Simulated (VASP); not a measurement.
# Lattice of TePb (Altaite) across functionals and dispersion corrections, part 2 of 3

How close do the usual functionals, with and without dispersion, come to the cell of TePb (Altaite)? LASPH is on for some levels and off for others; the table marks which. The start is a cell from a database of measured crystal structures.

VASP 6.6.1, plane waves and PAW; the level of theory is named at each step.

So far. Step 2 (Relaxation with PBE): It ends with forces that vanish by symmetry and a pressure of 0.01 GPa. The volume lies +5.3 % from that of the database's start. The conventional cell has a = 6.566 Å.

### 3. Relaxation with LDA

This step: LDA; plane waves and PAW (Te, Pb_d) (VASP 6.6.1).

LDA, the lowest rung, knows the local density alone.

INCAR

```
SYSTEM = TePb
PREC = Accurate
ENCUT = 520
EDIFF = 1E-06
NELM = 100
ISMEAR = -1
SIGMA = 0.05
LREAL = .FALSE.
ALGO = Normal
GGA = CA
NBANDS = 16
LORBIT = 11
LWAVE = .FALSE.
LCHARG = .FALSE.
KPAR = 2
IBRION = 2
NSW = 60
ISIF = 3
EDIFFG = -0.01
```

POSCAR

```
TePb
1.0
    0.0000000000      3.2270500000      3.2270500000
    3.2270500000      0.0000000000      3.2270500000
    3.2270500000      3.2270500000      0.0000000000
Te Pb
1 1
Direct
    0.5000000000      0.5000000000      0.5000000000
    0.0000000000      0.0000000000      0.0000000000
```

KPOINTS

```
Automatic mesh
0
Gamma
7 7 7
0 0 0
```

Potentials, in the order of the species: Te and Pb_d (PBE family, release 64).

Run with:

```console
> mpirun -np 2 vasp_std
```

The program printed:

```text
[banner, memory and clock lines left out]
running    2 mpi-ranks, on    1 nodes
 distrk:  each k-point on    1 cores,    2 groups
 distr:  one band on    1 cores,    1 groups

 POSCAR found type information on POSCAR TePb
 POSCAR found :  2 types and       2 ions
|                                                                             |
|               ----> ADVICE to this user running VASP <----                  |
|                                                                             |
|     You enforced a specific xc type in the INCAR file but a different       |
|     [... a line on the potential file left out ...]
|     I HOPE YOU KNOW WHAT YOU ARE DOING!                                     |
|                                                                             |

 LDA part: xc-table for (Slater(with rela. corr.)+CA(PZ))
 , standard interpolation
 POSCAR, INCAR and KPOINTS ok, starting setup
 FFT: planning ... GRIDC
 FFT: planning ... GRID_SOFT
 FFT: planning ... GRID
 WAVECAR not read
 entering main loop
       N       E                     dE             d eps       ncg     rms          rms(c)
DAV:   1     0.144859209379E+03    0.14486E+03   -0.92094E+03   640   0.120E+03
DAV:   2     0.606496597996E+00   -0.14425E+03   -0.14098E+03   688   0.305E+02
DAV:   3    -0.872323979754E+01   -0.93297E+01   -0.93007E+01   848   0.814E+01
DAV:   4    -0.895211882508E+01   -0.22888E+00   -0.22883E+00   840   0.150E+01
DAV:   5    -0.895986096987E+01   -0.77421E-02   -0.77421E-02   888   0.224E+00    0.327E+00
DAV:   6    -0.881518003728E+01    0.14468E+00   -0.34918E-01   960   0.560E+00    0.206E+00
DAV:   7    -0.880781068391E+01    0.73694E-02   -0.75299E-02   800   0.196E+00    0.870E-01
DAV:   8    -0.880736818463E+01    0.44250E-03   -0.70791E-03   832   0.811E-01    0.121E-01
DAV:   9    -0.880729373924E+01    0.74445E-04   -0.99588E-04  1064   0.268E-01    0.307E-02
DAV:  10    -0.880728759857E+01    0.61407E-05   -0.64015E-05   824   0.782E-02    0.242E-02
DAV:  11    -0.880728854431E+01   -0.94574E-06   -0.15511E-05   920   0.413E-02    0.103E-02
DAV:  12    -0.880728856856E+01   -0.24247E-07   -0.56018E-07   456   0.604E-03
   1 F= -.88072886E+01 E0= -.88072859E+01  d E =-.880729E+01
 curvature:   0.00 expect dE= 0.000E+00 dE for cont linesearch  0.000E+00
 trial: gam= 0.00000 g(F)=  0.147E-64 g(S)=  0.262E-01 ort = 0.000E+00 (trialstep = 0.100E+01)
 search vector abs. value=  0.262E-01
 bond charge predicted
       N       E                     dE             d eps       ncg     rms          rms(c)
DAV:   1    -0.917771330016E+01   -0.37042E+00   -0.10457E+01   808   0.504E+01    0.328E+00
DAV:   2    -0.886409729023E+01    0.31362E+00   -0.63120E-01   808   0.140E+01    0.114E+00
DAV:   3    -0.881496627348E+01    0.49131E-01   -0.20095E-01   832   0.695E+00    0.220E-01
DAV:   4    -0.881519697019E+01   -0.23070E-03   -0.35737E-03   680   0.523E-01    0.172E-01
DAV:   5    -0.881528627835E+01   -0.89308E-04   -0.82155E-04   848   0.256E-01    0.418E-02
DAV:   6    -0.881527729674E+01    0.89816E-05   -0.61201E-05   864   0.126E-01    0.101E-02
DAV:   7    -0.881527681412E+01    0.48261E-06   -0.51038E-06   736   0.178E-02
   2 F= -.88152768E+01 E0= -.88152725E+01  d E =-.798825E-02
 trial-energy change:   -0.007988  1 .order   -0.007582   -0.026187    0.011024
 step:   0.7170(harm=  0.7037)  dis= 0.00000  next Energy=    -8.816827 (dE=-0.954E-02)
 bond charge predicted
       N       E                     dE             d eps       ncg     rms          rms(c)
DAV:   1    -0.884541112677E+01   -0.30134E-01   -0.87689E-01   808   0.156E+01    0.911E-01
DAV:   2    -0.882096764676E+01    0.24443E-01   -0.48618E-02   800   0.374E+00    0.327E-01
DAV:   3    -0.881681939126E+01    0.41483E-02   -0.17294E-02   824   0.203E+00    0.655E-02
DAV:   4    -0.881683051674E+01   -0.11125E-04   -0.29705E-04   704   0.169E-01    0.506E-02
DAV:   5    -0.881683123633E+01   -0.71959E-06   -0.69662E-05   872   0.811E-02    0.146E-02
DAV:   6    -0.881682969386E+01    0.15425E-05   -0.64685E-06   776   0.410E-02    0.377E-03
DAV:   7    -0.881682962450E+01    0.69361E-07   -0.33123E-07   392   0.599E-03
   3 F= -.88168296E+01 E0= -.88168259E+01  d E =-.954106E-02
 curvature:  -0.35 expect dE=-0.127E-06 dE for cont linesearch -0.127E-06
 trial: gam=-0.00370 g(F)=  0.123E-60 g(S)=  0.362E-06 ort = 0.973E-04 (trialstep = 0.943E+00)
 search vector abs. value=  0.105E-09
 reached required accuracy - stopping structural energy minimisation
```

Elapsed: 11 s, on 2 MPI ranks of Intel Xeon 6975P-C (Granite Rapids), shared host; peak memory 0.37 GiB.

OUTCAR, selected parts (step 3):

```text
The static configuration has the point symmetry O_h .

 Found     20 irreducible k-points:

   NELECT =      20.0000    total number of electrons

 E-fermi :   6.1148

 k-point     1 :       0.0000    0.0000    0.0000
  band No.  band energies     occupation
    ...
      6      -6.5692      2.00000
      7       0.2048      2.00000
      8       4.3052      2.00000
      9       4.3052      2.00000
     10       4.3052      2.00000
     11       9.8174      0.00000
     12       9.8174      0.00000
     13       9.8174      0.00000
     14      11.5054      0.00000
     15      11.5054      0.00000
    ...

 k-point     2 :       0.1429    0.0000    0.0000
  band No.  band energies     occupation
    ...
      6      -6.3853      2.00000
      7      -0.4127      2.00000
      8       4.3619      2.00000
      9       4.3619      2.00000
     10       4.6539      2.00000
     11       8.8425      0.00000
     12       9.0536      0.00000
     13       9.0536      0.00000
     14      11.2995      0.00000
     15      11.8945      0.00000
    ...

  Total       -0.0022359     -0.0022359     -0.0022359      0.0000000      0.0000000      0.0000000
  in kB       -0.0549978     -0.0549978     -0.0549978      0.0000000      0.0000000      0.0000000
  external PRESSURE =      -0.0549978 kB  Pullay stress =       0.0000000 kB

  energy-cutoff  :      520.00
  volume of cell :       65.14
      direct lattice vectors                 reciprocal lattice vectors
     0.000000000  3.193473214  3.193473214    -0.156569342  0.156569342  0.156569342
     3.193473214 -0.000000000  3.193473214     0.156569342 -0.156569342  0.156569342
     3.193473214  3.193473214  0.000000000     0.156569342  0.156569342 -0.156569342

 POSITION                                       TOTAL-FORCE (eV/Angst)
 -----------------------------------------------------------------------------------
      3.19347      3.19347      3.19347        -0.000000     -0.000000     -0.000000
      0.00000      0.00000      0.00000         0.000000      0.000000      0.000000
 -----------------------------------------------------------------------------------
    total drift:                               -0.000000      0.000000      0.000000

  FREE ENERGIE OF THE ION-ELECTRON SYSTEM (eV)
  ---------------------------------------------------
  free  energy   TOTEN  =        -8.8168296245 eV

  energy  without entropy=       -8.8168221240  energy(sigma->0) =       -8.81682587

 total charge
# of ion       s       p       d       tot
------------------------------------------
    1        1.386   1.992   0.021   3.399
    2        1.443   0.615   9.834  11.892
--------------------------------------------------
tot          2.829   2.607   9.855  15.292

[... 8 parts as in an earlier step ...]

[... 5 further parts left out ...]
```

CONTCAR:

```
TePb
   1.00000000000000
     0.0000000000000000    3.1934732139243738    3.1934732139243738
     3.1934732139243738   -0.0000000000000000    3.1934732139243738
     3.1934732139243738    3.1934732139243738    0.0000000000000000
  Te              Pb
     1     1
Direct
     0.5000000000000000    0.5000000000000000    0.5000000000000000
     0.0000000000000000    0.0000000000000000    0.0000000000000000
```

The PAW data sets were made with PBE, though LDA sets exist; this is a small mismatch.

Relaxation path:

| step | energy less that of the first step (eV) | largest force (eV/Å) | pressure (GPa) | volume (Å³) |
| --- | --- | --- | --- | --- |
| 1 | 0.0000 | 0.0000 | -1.43 | 67.21 |
| 2 | -0.0080 | 0.0000 | 0.63 | 64.33 |
| 3 | -0.0095 | 0.0000 | -0.01 | 65.14 |

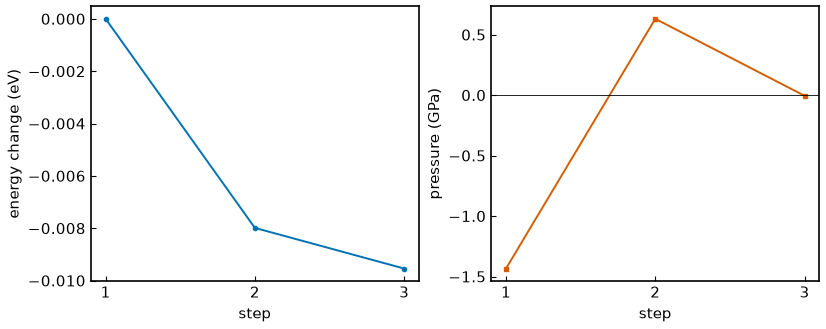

Energy and pressure along the relaxation.

| conventional cell, symmetrised | before | after | change |
| --- | --- | --- | --- |
| a (Å) | 6.454 | 6.387 | -1.0 % |
| b (Å) | 6.454 | 6.387 | -1.0 % |
| c (Å) | 6.454 | 6.387 | -1.0 % |
| volume (Å³/atom) | 33.61 | 32.57 | -3.1 % |

The relaxed structure:

```
Te Pb
1.0
     0.00000    3.19347    3.19347
     3.19347    0.00000    3.19347
     3.19347    3.19347    0.00000
Te Pb
1 1
Direct
  0.50000 0.50000 0.50000
  0.00000 0.00000 0.00000
```

Numbers from this step:

```
free energy (TOTEN)            : -8.817 eV
Fermi energy                   : 6.115 eV
pressure                       : -0.005500 GPa
gap on the k-mesh              : 0.8852 eV
least direct gap on the k-mesh : 0.8852 eV
```

It ends at 32.57 Å³/atom, -3.1 % from the start, with -0.01 GPa left. The conventional cell has a = 6.387 Å.

### 4. Relaxation with r2SCAN

This step: r2SCAN; plane waves and PAW (Te, Pb_d) (VASP 6.6.1).

r2SCAN adds the kinetic-energy density, costs more than a GGA and is run with LASPH.

INCAR, as its differences from that of step 3:

```diff
@@ -9,3 +9,4 @@
 ALGO = Normal
-GGA = CA
+METAGGA = R2SCAN
+LASPH = .TRUE.
 NBANDS = 16
```

POSCAR is that of step 3.

KPOINTS is that of step 3.

Run with:

```console
> mpirun -np 2 vasp_std
```

The program printed:

```text
[banner, memory and clock lines left out]
running    2 mpi-ranks, on    1 nodes
[...]
[... a notice as in an earlier step ...]

 LDA part: xc-table for (None), standard interpolation
 POSCAR, INCAR and KPOINTS ok, starting setup
[...]
entering main loop
       N       E                     dE             d eps       ncg     rms          rms(c)
DAV:   1     0.710555810281E+02    0.71056E+02   -0.94522E+03   640   0.124E+03
DAV:   2    -0.772385561071E+02   -0.14829E+03   -0.14497E+03   688   0.314E+02
DAV:   3    -0.868233212647E+02   -0.95848E+01   -0.95552E+01   832   0.840E+01
DAV:   4    -0.870506807534E+02   -0.22736E+00   -0.22731E+00   800   0.154E+01
[...]
DAV:  11    -0.826931179035E+02   -0.93249E-05   -0.19225E-05   880   0.401E-02    0.825E-02
DAV:  12    -0.826931195312E+02   -0.16277E-05   -0.56867E-05   896   0.956E-02    0.165E-02
DAV:  13    -0.826931186777E+02    0.85350E-06   -0.24439E-06   648   0.229E-02
   1 F= -.82693119E+02 E0= -.82693119E+02  d E =-.826931E+02
[...]
2 F= -.82704047E+02 E0= -.82704047E+02  d E =-.109288E-01
 trial-energy change:   -0.010929  1 .order   -0.011815   -0.037349    0.013719
 step:   0.7099(harm=  0.7314)  dis= 0.00000  next Energy=   -82.706059 (dE=-0.129E-01)
[...]
N       E                     dE             d eps       ncg     rms          rms(c)
DAV:   1    -0.827431254303E+02   -0.39077E-01   -0.12149E+00   808   0.175E+01    0.108E+00
DAV:   2    -0.827110502075E+02    0.32075E-01   -0.66224E-02   800   0.426E+00    0.407E-01
DAV:   3    -0.827058888371E+02    0.51614E-02   -0.22430E-02   824   0.238E+00    0.754E-02
DAV:   4    -0.827059524206E+02   -0.63584E-04   -0.42539E-04   704   0.176E-01    0.513E-02
DAV:   5    -0.827059912151E+02   -0.38795E-04   -0.12146E-04   656   0.547E-02    0.352E-02
DAV:   6    -0.827060003362E+02   -0.91211E-05   -0.15607E-05   912   0.268E-02    0.175E-02
DAV:   7    -0.827060024846E+02   -0.21484E-05   -0.57273E-06   880   0.286E-02    0.266E-03
DAV:   8    -0.827060013135E+02    0.11711E-05   -0.41544E-07   368   0.921E-03    0.149E-03
DAV:   9    -0.827060008261E+02    0.48745E-06   -0.24451E-07   352   0.326E-03
   3 F= -.82706001E+02 E0= -.82706001E+02  d E =-.128821E-01
[...]
reached required accuracy - stopping structural energy minimisation
```

The job ended after 53 s (2 MPI ranks; peak memory 0.44 GiB).

Parts of OUTCAR (step 4):

```text
  Total        0.0048865      0.0048865      0.0048865      0.0000000     -0.0000000      0.0000000
  in kB        0.1122863      0.1122863      0.1122863      0.0000000     -0.0000000      0.0000000
  external PRESSURE =       0.1122863 kB  Pullay stress =       0.0000000 kB

 POSITION                                       TOTAL-FORCE (eV/Angst)
 -----------------------------------------------------------------------------------
      3.26675      3.26675      3.26675        -0.000000      0.000000     -0.000000
     -0.00000      0.00000      0.00000         0.000000     -0.000000      0.000000
 -----------------------------------------------------------------------------------
    total drift:                               -0.000000      0.000000      0.000000

  FREE ENERGIE OF THE ION-ELECTRON SYSTEM (eV)
  ---------------------------------------------------
  free  energy   TOTEN  =       -82.7060008261 eV

  energy  without entropy=      -82.7060006892  energy(sigma->0) =      -82.70600076

[... 2 parts as in an earlier step ...]

[... 2 further parts left out ...]
[key lines of the parts left out:]
E-fermi :   5.6615
```

The PAW data sets were made with PBE, which is usual practice but a small mismatch for other functionals.

The steps of the relaxation:

| step | energy less that of the first step (eV) | largest force (eV/Å) | pressure (GPa) | volume (Å³) |
| --- | --- | --- | --- | --- |
| 1 | 0.0000 | 0.0000 | 1.71 | 67.21 |
| 2 | -0.0109 | 0.0000 | -0.60 | 70.77 |
| 3 | -0.0129 | 0.0000 | 0.01 | 69.72 |

| conventional cell, symmetrised | before | after | change |
| --- | --- | --- | --- |
| a (Å) | 6.454 | 6.534 | +1.2 % |
| b (Å) | 6.454 | 6.534 | +1.2 % |
| c (Å) | 6.454 | 6.534 | +1.2 % |
| volume (Å³/atom) | 33.61 | 34.86 | +3.7 % |

The relaxed structure:

```xyz
2
Lattice="0.0000 3.2668 3.2668 3.2668 0.0000 3.2668 3.2668 3.2668 0.0000" Properties=species:S:1:pos:R:3 pbc="T T T"
Te    3.2668    3.2668    3.2668
Pb    0.0000    0.0000    0.0000
```

It ends at 34.86 Å³/atom, +3.7 % from the start, with 0.01 GPa left. The conventional cell has a = 6.534 Å.

(Part 2 of 3 ends here.)

[Lines on the potential files, build, host, timing and source positions are cut from VASP's logs without a mark.]

[Logs are printed without paths, hosts, clocks, repeated set-up lines and the standing remarks that a program may print on its own settings, such as how far it seeks lower states.]

[Hosts, paths, dates, database ids (printed as entryN), source tags and the programs' standing remarks are cut or masked in the printed files.]

[A measured line is paired with the nearest computed mode of its activity, which favours agreement.]

[In band tables of VASP the shares of atoms and orbitals are scaled to a sum of 1 inside the atoms' spheres.]
